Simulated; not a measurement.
**BH₂ (doublet): correlated methods under varied settings at angle H2–B1–H3 = 67.6°**

Aim: run BH₂ (doublet) at one geometry under a spread of methods and options, and see what each costs and gives.

Program: an electronic-structure code, Gaussian basis. Level of theory: the settings change from run to run. These are calculated values, not measurements.

13 further runs of the same task are left out: 1 for a mislabelled method, 8 that didn't finish, 4 set aside as unsound or not needed.

### 1 What is computed

The geometry derives from a PBE0/def2-TZVP stationary point (not a proven minimum). One angle is set to the value named; bond lengths are kept.

3 atoms, charge 0, spin multiplicity 2.

Atoms are counted from 1 here; the program's logs count them from 0.

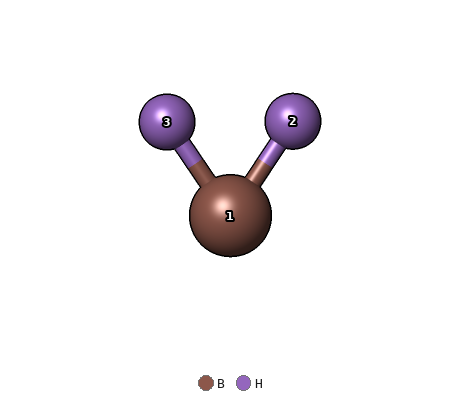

The structure; boron brown, hydrogen purple; atoms are numbered from 1 in the order of the file.

### 2 CISD/6-31++G**

in.yaml reads:

```yaml
crystal:
  periodic: [false, false, false]
  atoms:
    - {symbol: B, position_ang: [0.000000, -0.155576, 0.000000]}
    - {symbol: H, position_ang: [0.000000, 0.834343, -0.662693]}
    - {symbol: H, position_ang: [0.000000, 0.834343, 0.662693]}
basis:
  gaussian: {orbitals: "6-31++G**"}
magnetization: {spin_polarized: false, initial_magnetization: 1}
correlation: {active_space: {ras: {orbitals: [2, 1, 27], electrons: 5, max_holes: 2, max_particles: 2}, fixed_orbitals: true}}
```

Started as:

```console
$ dft run in.yaml --threads 1 --pin off --events-out ev --progress --plain --max-ram 2393MiB
```

Log:

```text
Functional definition: HF
  name "HF"
  cite "Fock, Z. Phys. 61, 126 (1930) doi:10.1007/BF01340294"
  parent pbe
  exchange = exact_x
  correlation = 0
279 factors; integrals over basis functions are off by at most 1.0e-3 eV
mean field evaluation 1: about -697.7170 eV, gradient 8.9e0 eV
mean field evaluation 2: about -697.7177 eV, gradient 8.9e0 eV
mean field evaluation 4: about -698.6208 eV, gradient 4.8e-1 eV
mean field evaluation 8: about -698.6229 eV, gradient 4.9e-4 eV
mean field -698.62294730 eV, -25.6739197695 hartree, gradient 2.7e-6 eV, S^2 0.750000; 0 other end points of the search recorded, 0 dependent functions left out
reference -698.62294730 eV, -25.6739197695 hartree; 4, 3 occupied and 27, 28 virtual orbitals, 279 factors
state -701.03592386 eV, -25.7625950227 hartree
Total energy: -701.03592386 eV, -25.7625950227 hartree
```

It took 0.51 s on 1 thread of Arm Neoverse V1, shared host.

From the report: 2,526 determinants.

### 3 CCSD on UHF/STO-3G

in.yaml reads:

```yaml
crystal:
  periodic: [false, false, false]
  atoms:
    - {symbol: B, position_ang: [0.000000, -0.155576, 0.000000]}
    - {symbol: H, position_ang: [0.000000, 0.834343, -0.662693]}
    - {symbol: H, position_ang: [0.000000, 0.834343, 0.662693]}
basis:
  gaussian: {orbitals: STO-3G}
magnetization: {spin_polarized: true, initial_magnetization: 1}
correlation: {method: ccsd, electrons: outside_noble_gas}
accuracy: high
output: {forces: true}
```

Same command.

Log:

```text
Functional definition: HF
  name "HF"
  cite "Fock, Z. Phys. 61, 126 (1930) doi:10.1007/BF01340294"
  parent pbe
  exchange = exact_x
  correlation = 0
92 factors; integrals over basis functions are off by at most 5.8e-9 eV
mean field evaluation 1: about -687.6139 eV, gradient 8.7e0 eV
mean field evaluation 2: about -687.6302 eV, gradient 8.7e0 eV
mean field evaluation 4: about -688.6764 eV, gradient 1.2e0 eV
mean field evaluation 8: about -688.7219 eV, gradient 4.1e-2 eV
mean field evaluation 16: about -688.5003 eV, gradient 3.3e0 eV
mean field evaluation 32: about -685.0186 eV, gradient 6.4e-2 eV
mean field -688.72190393 eV, -25.3100631370 hartree, gradient 1.2e-8 eV, S^2 0.758951; 1 other end points of the search recorded, 0 dependent functions left out
determinant -688.72190393 eV, -25.3100631370 hartree, with singles and doubles -689.97824810 eV, -25.3562329335 hartree
determinant -685.49472959 eV, -25.1914666675 hartree, with singles and doubles -686.62468432 eV, -25.2329917378 hartree
1 core orbitals not correlated: weight in the atoms' cores, before any rotation towards them, 1.000 or more for the frozen orbitals, at most 0.000 for the correlated occupied ones
reference -688.72190393 eV, -25.3100631370 hartree; 3, 2 occupied and 3, 4 virtual orbitals, 92 factors
second order -0.81094733 eV of doubles, -0.00000000 eV of singles
cycle   1  -1.25667336 eV  change   -3.3e-4 eV  update   1.8e-4
cycle   2  -1.25701933 eV  change   -3.5e-4 eV  update   1.1e-4
cycle   3  -1.25698447 eV  change    3.5e-5 eV  update   3.3e-5
cycle   4  -1.25697391 eV  change    1.1e-5 eV  update   6.0e-6
cycle   5  -1.25697928 eV  change   -5.4e-6 eV  update   1.6e-6
cycle   6  -1.25698039 eV  change   -1.1e-6 eV  update   3.2e-7
cycle   7  -1.25698049 eV  change   -1.0e-7 eV  update   6.1e-8
cycle   8  -1.25698049 eV  change   -1.1e-9 eV  update   1.4e-8
cycle   9  -1.25698041 eV  change    7.4e-8 eV  update   1.9e-8
cycle  10  -1.25698037 eV  change    4.0e-8 eV  update   7.5e-9
cycle  11  -1.25698037 eV  change  -7.1e-10 eV  update   1.3e-9
cycle  12  -1.25698037 eV  change  -2.6e-10 eV  update  4.7e-10
the calculation of the forces begins
Total energy: -689.97888431 eV, -25.3562563138 hartree
Atom 0 at     0.000000    -0.155576     0.000000 Å, force     0.000000     4.065133     0.000000 eV/Å
Atom 1 at     0.000000     0.834343    -0.662693 Å, force     0.000000    -2.032567    -4.931929 eV/Å
Atom 2 at     0.000000     0.834343     0.662693 Å, force    -0.000000    -2.032567     4.931929 eV/Å
Dipole moment:    -0.000000    -0.078150     0.000000 e Å
```

Run time: 0.18 s. Hardware: 1 thread of Arm Neoverse V1, shared host.

From the report: ⟨S²⟩ of the determinant 0.759 (pure doublet: 0.75); correlation -1.2570 eV; T1 0.009; largest double amplitude 0.11.

### 4 MP2 on ROHF/def2-TZVP

in.yaml reads:

```yaml
crystal:
  periodic: [false, false, false]
  atoms:
    - {symbol: B, position_ang: [0.000000, -0.155576, 0.000000]}
    - {symbol: H, position_ang: [0.000000, 0.834343, -0.662693]}
    - {symbol: H, position_ang: [0.000000, 0.834343, 0.662693]}
basis:
  gaussian: {orbitals: def2-TZVP}
magnetization: {spin_polarized: false, initial_magnetization: 1}
correlation: {method: mp2, electrons: outside_noble_gas}
scf: {lower_state_search: full}
output: {forces: true}
```

Same command.

Log:

```text
Functional definition: HF
  name "HF"
  cite "Fock, Z. Phys. 61, 126 (1930) doi:10.1007/BF01340294"
  parent pbe
  exchange = exact_x
  correlation = 0
292 factors; integrals over basis functions are off by at most 1.3e-3 eV
mean field evaluation 1: about -697.9027 eV, gradient 9.0e0 eV
mean field evaluation 2: about -697.9027 eV, gradient 9.0e0 eV
mean field evaluation 4: about -698.8085 eV, gradient 5.3e-1 eV
mean field evaluation 8: about -698.8112 eV, gradient 2.0e-4 eV
mean field evaluation 16: about -698.2338 eV, gradient 7.6e0 eV
mean field evaluation 32: about -698.8112 eV, gradient 8.3e-5 eV
mean field -698.81119447 eV, -25.6808377254 hartree, gradient 1.2e-6 eV, S^2 0.750000; 3 other end points of the search recorded, 0 dependent functions left out
1 core orbitals not correlated: weight in the atoms' cores, before any rotation towards them, 1.000 or more for the frozen orbitals, at most 0.000 for the correlated occupied ones
reference -698.81119447 eV, -25.6808377254 hartree; 3, 2 occupied and 39, 40 virtual orbitals, 292 factors
second order -2.23887240 eV of doubles, -0.02518864 eV of singles
the calculation of the forces begins
Total energy: -701.07525550 eV, -25.7640404338 hartree
Atom 0 at     0.000000    -0.155576     0.000000 Å, force    -0.000000     2.629013     0.000000 eV/Å
Atom 1 at     0.000000     0.834343    -0.662693 Å, force     0.000000    -1.314506    -3.443940 eV/Å
Atom 2 at     0.000000     0.834343     0.662693 Å, force     0.000000    -1.314506     3.443940 eV/Å
Dipole moment:    -0.000000     0.030353    -0.000000 e Å
```

It took 0.27 s on 1 thread of Arm Neoverse V1, shared host.

### 5 BCCD/cc-pVDZ

in.yaml reads:

```yaml
crystal:
  periodic: [false, false, false]
  atoms:
    - {symbol: B, position_ang: [0.000000, -0.155576, 0.000000]}
    - {symbol: H, position_ang: [0.000000, 0.834343, -0.662693]}
    - {symbol: H, position_ang: [0.000000, 0.834343, 0.662693]}
basis:
  gaussian: {orbitals: cc-pVDZ}
magnetization: {spin_polarized: false, initial_magnetization: 1}
hamiltonian: {xc: {name: B3LYP}}
correlation: {method: bccd, electrons: outside_noble_gas}
```

Same command.

Log:

```text
Functional definition: B3LYP
  name "B3LYP"
  cite "Stephens, Devlin, Chabalowski & Frisch, J. Phys. Chem. 98, 11623 (1994) doi:10.1021/j100096a001"
  cite "Becke, Phys. Rev. A 38, 3098 (1988) doi:10.1103/PhysRevA.38.3098"
  cite "Lee, Yang & Parr, Phys. Rev. B 37, 785 (1988) doi:10.1103/PhysRevB.37.785"
  cite "Vosko, Wilk & Nusair, Can. J. Phys. 58, 1200 (1980) doi:10.1139/p80-159"
  parameter a0 = 0.2
  parameter ax = 0.72
  parameter ac = 0.81
  exchange = (1 - a0 - ax)*slater_x + ax*b88_x + a0*exact_x
  correlation = (1 - ac)*vwn_rpa_c + ac*lyp_c
219 factors; integrals over basis functions are off by at most 1.6e-3 eV
mean field evaluation 1: about -703.2009 eV, gradient 1.1e1 eV
mean field evaluation 2: about -703.1994 eV, gradient 1.1e1 eV
mean field evaluation 4: about -703.7677 eV, gradient 5.8e-1 eV
mean field evaluation 8: about -703.7694 eV, gradient 5.6e-4 eV
mean field -703.76939796 eV, -25.8630483431 hartree, gradient 2.8e-6 eV, S^2 0.750000; 0 other end points of the search recorded, 0 dependent functions left out
mean field evaluation 16: about -698.4797 eV, gradient 3.0e0 eV
1 core orbitals not correlated: weight in the atoms' cores, before any rotation towards them, 1.000 or more for the frozen orbitals, at most 0.000 for the correlated occupied ones
reference -698.53434222 eV, -25.6706635929 hartree; 3, 2 occupied and 20, 21 virtual orbitals, 219 factors
second order -1.96222891 eV of doubles, -0.06674906 eV of singles
cycle   1  -2.41732073 eV  change   -3.9e-1 eV  update   4.3e-2
cycle   2  -2.55049759 eV  change   -1.3e-1 eV  update   1.6e-2
cycle   3  -2.55812214 eV  change   -7.6e-3 eV  update   4.8e-3
cycle   4  -2.55842699 eV  change   -3.0e-4 eV  update   1.4e-3
cycle   5  -2.55835009 eV  change    7.7e-5 eV  update   5.5e-4
cycle   6  -2.55854188 eV  change   -1.9e-4 eV  update   2.4e-4
cycle   7  -2.55863811 eV  change   -9.6e-5 eV  update   7.8e-5
cycle   8  -2.55862230 eV  change    1.6e-5 eV  update   1.7e-5
cycle   9  -2.55862929 eV  change   -7.0e-6 eV  update   4.1e-6
cycle  10  -2.55862784 eV  change    1.5e-6 eV  update   1.2e-6
Total energy: -701.09297006 eV, -25.7646914317 hartree
```

Wall time 0.63 s (1 thread of Arm Neoverse V1, shared host).

From the report: correlation -2.5586 eV; largest double amplitude 0.05.

### 6 CCSD(T) on ROHF/6-31++G**

in.yaml, as its differences from that of step 5:

```diff
@@ -7,5 +7,5 @@
 basis:
-  gaussian: {orbitals: cc-pVDZ}
+  gaussian: {orbitals: "6-31++G**"}
 magnetization: {spin_polarized: false, initial_magnetization: 1}
-hamiltonian: {xc: {name: B3LYP}}
-correlation: {method: bccd, electrons: outside_noble_gas}
+correlation: {method: ccsd_t, electrons: all}
+output: {forces: true}
```

The command is unchanged.

Log:

```text
Functional definition: HF
  name "HF"
  cite "Fock, Z. Phys. 61, 126 (1930) doi:10.1007/BF01340294"
  parent pbe
  exchange = exact_x
  correlation = 0
279 factors; integrals over basis functions are off by at most 1.0e-3 eV
mean field evaluation 1: about -697.7170 eV, gradient 8.9e0 eV
mean field evaluation 2: about -697.7177 eV, gradient 8.9e0 eV
mean field evaluation 4: about -698.6208 eV, gradient 4.8e-1 eV
mean field evaluation 8: about -698.6229 eV, gradient 4.9e-4 eV
mean field evaluation 16: about -698.6229 eV, gradient 2.7e-6 eV
mean field evaluation 32: about -691.0868 eV, gradient 2.0e-2 eV
mean field evaluation 64: about -695.0875 eV, gradient 8.9e-4 eV
mean field -698.62294730 eV, -25.6739197695 hartree, gradient 2.7e-6 eV, S^2 0.750000; 1 other end points of the search recorded, 0 dependent functions left out
determinant -698.62294730 eV, -25.6739197695 hartree, with singles and doubles -701.21671779 eV, -25.7692390772 hartree
determinant -696.30205660 eV, -25.5886286095 hartree, with singles and doubles -699.28775052 eV, -25.6983508373 hartree
reference -698.62294730 eV, -25.6739197695 hartree; 4, 3 occupied and 27, 28 virtual orbitals, 279 factors
second order -2.05783950 eV of doubles, -0.02376815 eV of singles
cycle   1  -2.57494405 eV  change   -1.8e-1 eV  update   1.2e-2
cycle   2  -2.57986862 eV  change   -4.9e-3 eV  update   3.7e-3
cycle   3  -2.58191261 eV  change   -2.0e-3 eV  update   1.3e-3
cycle   4  -2.58237715 eV  change   -4.6e-4 eV  update   4.4e-4
cycle   5  -2.58245783 eV  change   -8.1e-5 eV  update   1.6e-4
cycle   6  -2.58248440 eV  change   -2.7e-5 eV  update   5.9e-5
cycle   7  -2.58249218 eV  change   -7.8e-6 eV  update   2.1e-5
cycle   8  -2.58249061 eV  change    1.6e-6 eV  update   7.6e-6
cycle   9  -2.58249007 eV  change    5.3e-7 eV  update   3.0e-6
cycle  10  -2.58249040 eV  change   -3.3e-7 eV  update   1.1e-6
perturbative correction -0.04428538 eV, -0.0016274578 hartree
the calculation of the forces begins
Total energy: -701.24972308 eV, -25.7704519990 hartree
Atom 0 at     0.000000    -0.155576     0.000000 Å, force     0.000000     2.552299     0.000000 eV/Å
Atom 1 at     0.000000     0.834343    -0.662693 Å, force     0.000000    -1.276150    -3.429894 eV/Å
Atom 2 at     0.000000     0.834343     0.662693 Å, force    -0.000000    -1.276150     3.429894 eV/Å
Dipole moment:    -0.000000     0.015264     0.000000 e Å
```

Run time: 0.99 s. Hardware: 1 thread of Arm Neoverse V1, shared host.

From the report: correlation -2.6268 eV; T1 0.014; largest double amplitude 0.06.

### 7 CASSCF(5,8)/6-31G

in.yaml, as its differences from that of step 6:

```diff
@@ -7,5 +7,5 @@
 basis:
-  gaussian: {orbitals: "6-31++G**"}
+  gaussian: {orbitals: 6-31G}
 magnetization: {spin_polarized: false, initial_magnetization: 1}
-correlation: {method: ccsd_t, electrons: all}
-output: {forces: true}
+correlation: {active_space: {window: {electrons: 5, orbitals: 8}}}
+accuracy: high
```

Launched as before.

Log:

```text
Functional definition: HF
  name "HF"
  cite "Fock, Z. Phys. 61, 126 (1930) doi:10.1007/BF01340294"
  parent pbe
  exchange = exact_x
  correlation = 0
294 factors; integrals over basis functions are off by at most 2.5e-9 eV
mean field evaluation 1: about -697.3309 eV, gradient 8.5e0 eV
mean field evaluation 2: about -697.3301 eV, gradient 8.5e0 eV
mean field evaluation 4: about -698.1535 eV, gradient 4.1e-1 eV
mean field evaluation 8: about -698.1550 eV, gradient 1.6e-4 eV
mean field -698.15497467 eV, -25.6567220926 hartree, gradient 3.0e-8 eV, S^2 0.750000; 0 other end points of the search recorded, 0 dependent functions left out
reference -698.15497467 eV, -25.6567220926 hartree; 4, 3 occupied and 9, 10 virtual orbitals, 294 factors
state -699.59962544 eV, -25.7098120291 hartree
Total energy: -699.59962544 eV, -25.7098120291 hartree
```

It took 1.3 s on 1 thread of Arm Neoverse V1, shared host.

From the report: 1,568 determinants; active occupations 1.97, 1.96, 1.00, 0.04, 0.02, 0.01, 0.01, 0.00.

### 8 CISDTQ/6-31G

in.yaml, as its differences from that of step 7:

```diff
@@ -9,3 +9,2 @@
 magnetization: {spin_polarized: false, initial_magnetization: 1}
-correlation: {active_space: {window: {electrons: 5, orbitals: 8}}}
-accuracy: high
+correlation: {active_space: {ras: {orbitals: [2, 1, 9], electrons: 5, max_holes: 4, max_particles: 4}, fixed_orbitals: true}}
```

Same command.

Log:

```text
Functional definition: HF
  name "HF"
  cite "Fock, Z. Phys. 61, 126 (1930) doi:10.1007/BF01340294"
  parent pbe
  exchange = exact_x
  correlation = 0
190 factors; integrals over basis functions are off by at most 5.0e-4 eV
mean field evaluation 1: about -697.3309 eV, gradient 8.5e0 eV
mean field evaluation 2: about -697.3301 eV, gradient 8.5e0 eV
mean field evaluation 4: about -698.1534 eV, gradient 4.1e-1 eV
mean field evaluation 8: about -698.1550 eV, gradient 1.6e-4 eV
mean field -698.15496000 eV, -25.6567215537 hartree, gradient 9.7e-7 eV, S^2 0.750000; 0 other end points of the search recorded, 0 dependent functions left out
reference -698.15496000 eV, -25.6567215537 hartree; 4, 3 occupied and 9, 10 virtual orbitals, 190 factors
state -699.78785087 eV, -25.7167291864 hartree
Total energy: -699.78785087 eV, -25.7167291864 hartree
```

Run time: 0.45 s. Hardware: 1 thread of Arm Neoverse V1, shared host.

From the report: 3,132 determinants.

### 9 CISDT/def2-SVP

in.yaml reads:

```yaml
crystal:
  periodic: [false, false, false]
  atoms:
    - {symbol: B, position_ang: [0.000000, -0.155576, 0.000000]}
    - {symbol: H, position_ang: [0.000000, 0.834343, -0.662693]}
    - {symbol: H, position_ang: [0.000000, 0.834343, 0.662693]}
basis:
  gaussian: {orbitals: def2-SVP}
magnetization: {spin_polarized: false, initial_magnetization: 1}
correlation: {active_space: {ras: {orbitals: [2, 1, 20], electrons: 5, max_holes: 3, max_particles: 3}, fixed_orbitals: true}}
```

Launched as before.

Log:

```text
Functional definition: HF
  name "HF"
  cite "Fock, Z. Phys. 61, 126 (1930) doi:10.1007/BF01340294"
  parent pbe
  exchange = exact_x
  correlation = 0
248 factors; integrals over basis functions are off by at most 1.3e-3 eV
mean field evaluation 1: about -697.1785 eV, gradient 8.8e0 eV
mean field evaluation 2: about -697.1785 eV, gradient 8.8e0 eV
mean field evaluation 4: about -698.0255 eV, gradient 4.8e-1 eV
mean field evaluation 8: about -698.0278 eV, gradient 1.5e-4 eV
mean field -698.02776629 eV, -25.6520472710 hartree, gradient 1.1e-6 eV, S^2 0.750000; 0 other end points of the search recorded, 0 dependent functions left out
reference -698.02776629 eV, -25.6520472710 hartree; 4, 3 occupied and 20, 21 virtual orbitals, 248 factors
state -700.51386467 eV, -25.7434097014 hartree
Total energy: -700.51386467 eV, -25.7434097014 hartree
```

It took 0.6 s on 1 thread of Arm Neoverse V1, shared host.

From the report: 13,466 determinants.

### 10 BCCD/def2-SVPD

in.yaml reads:

```yaml
crystal:
  periodic: [false, false, false]
  atoms:
    - {symbol: B, position_ang: [0.000000, -0.155576, 0.000000]}
    - {symbol: H, position_ang: [0.000000, 0.834343, -0.662693]}
    - {symbol: H, position_ang: [0.000000, 0.834343, 0.662693]}
basis:
  gaussian: {orbitals: def2-SVPD}
magnetization: {spin_polarized: true, initial_magnetization: 1}
hamiltonian: {xc: {name: r2SCAN}}
correlation: {method: bccd, electrons: all}
output: {forces: true}
```

The command is unchanged.

Log:

```text
Functional definition: r2SCAN
  name "r2SCAN"
  cite "Furness, Kaplan, Ning, Perdew & Sun, J. Phys. Chem. Lett. 11, 8208 (2020) doi:10.1021/acs.jpclett.0c02405"
  cite "Furness, Kaplan, Ning, Perdew & Sun, J. Phys. Chem. Lett. 11, 9248 (2020) doi:10.1021/acs.jpclett.0c03077"
  parent r2scan
  parameter k0 = 0.174
  parameter k1 = 0.065
  parameter a1 = 4.9479
  exchange = r2scan_x(k0 = k0, k1 = k1, a1 = a1)
  correlation = r2scan_c
358 factors; integrals over basis functions are off by at most 1.6e-3 eV
mean field evaluation 1: about -701.8042 eV, gradient 9.4e0 eV
mean field evaluation 2: about -701.8022 eV, gradient 9.4e0 eV
mean field evaluation 4: about -702.5321 eV, gradient 6.8e-1 eV
mean field evaluation 8: about -702.5364 eV, gradient 1.2e-2 eV
mean field evaluation 16: about -701.2583 eV, gradient 5.8e0 eV
mean field -702.53639254 eV, -25.8177362295 hartree, gradient 2.7e-6 eV, S^2 0.755995; 2 other end points of the search recorded, 0 dependent functions left out
reference -698.02224420 eV, -25.6518443379 hartree; 4, 3 occupied and 32, 33 virtual orbitals, 358 factors
second order -2.09587153 eV of doubles, -0.05324078 eV of singles
cycle   1  -2.51833048 eV  change   -3.7e-1 eV  update   4.2e-2
cycle   2  -2.64940301 eV  change   -1.3e-1 eV  update   1.6e-2
cycle   3  -2.65907914 eV  change   -9.7e-3 eV  update   5.8e-3
cycle   4  -2.66019306 eV  change   -1.1e-3 eV  update   2.1e-3
cycle   5  -2.66021171 eV  change   -1.9e-5 eV  update   8.2e-4
cycle   6  -2.66034054 eV  change   -1.3e-4 eV  update   2.9e-4
cycle   7  -2.66039603 eV  change   -5.5e-5 eV  update   9.9e-5
cycle   8  -2.66038432 eV  change    1.2e-5 eV  update   3.6e-5
cycle   9  -2.66038084 eV  change    3.5e-6 eV  update   1.4e-5
cycle  10  -2.66038434 eV  change   -3.5e-6 eV  update   4.4e-6
cycle  11  -2.66038455 eV  change   -2.1e-7 eV  update   1.6e-6
cycle  12  -2.66038439 eV  change    1.7e-7 eV  update   4.9e-7
the calculation of the forces begins
Total energy: -700.68262859 eV, -25.7496116608 hartree
Atom 0 at     0.000000    -0.155576     0.000000 Å, force     0.000000     1.928678     0.000000 eV/Å
Atom 1 at     0.000000     0.834343    -0.662693 Å, force    -0.000000    -0.964339    -3.599273 eV/Å
Atom 2 at     0.000000     0.834343     0.662693 Å, force     0.000000    -0.964339     3.599273 eV/Å
Dipole moment:    -0.000000     0.019723     0.000000 e Å
```

Run time: 2.7 s. Hardware: 1 thread of Arm Neoverse V1, shared host.

From the report: ⟨S²⟩ of the determinant 0.756 (pure doublet: 0.75); correlation -2.6604 eV; largest double amplitude 0.04.

### 11 All runs side by side

| level | correlated | functions | energy (eV) | time |
| --- | --- | --- | --- | --- |
| CISD/6-31++G** | valence | 31 | -701.0359 | 0.51 s |
| CCSD on UHF/STO-3G | outside noble gas | 7 | -689.9789 | 0.18 s |
| MP2 on ROHF/def2-TZVP | outside noble gas | 43 | -701.0753 | 0.27 s |
| BCCD/cc-pVDZ (on B3LYP orbitals) | outside noble gas | 24 | -701.0930 | 0.63 s |
| CCSD(T) on ROHF/6-31++G** | all | 31 | -701.2497 | 0.99 s |
| CASSCF(5,8)/6-31G |  | 13 | -699.5996 | 1.3 s |
| CISDTQ/6-31G | valence | 13 | -699.7879 | 0.45 s |
| CISDT/def2-SVP | outside noble gas | 24 | -700.5139 | 0.6 s |
| BCCD/def2-SVPD (on r2SCAN orbitals) | all | 36 | -700.6826 | 2.7 s |

### 12 Summary of results

| quantity | value |
| --- | --- |
| runs | 9 |
| quickest | CCSD on UHF/STO-3G, 0.18 s |
| slowest | BCCD/def2-SVPD (on r2SCAN orbitals), 2.7 s |

**Reading.** Total energies in different bases, with other cores or another treatment of relativity can't be set against each other. BCCD/def2-SVPD (on r2SCAN orbitals) took 15 times as long as CCSD on UHF/STO-3G; the jobs differ in more than the method.
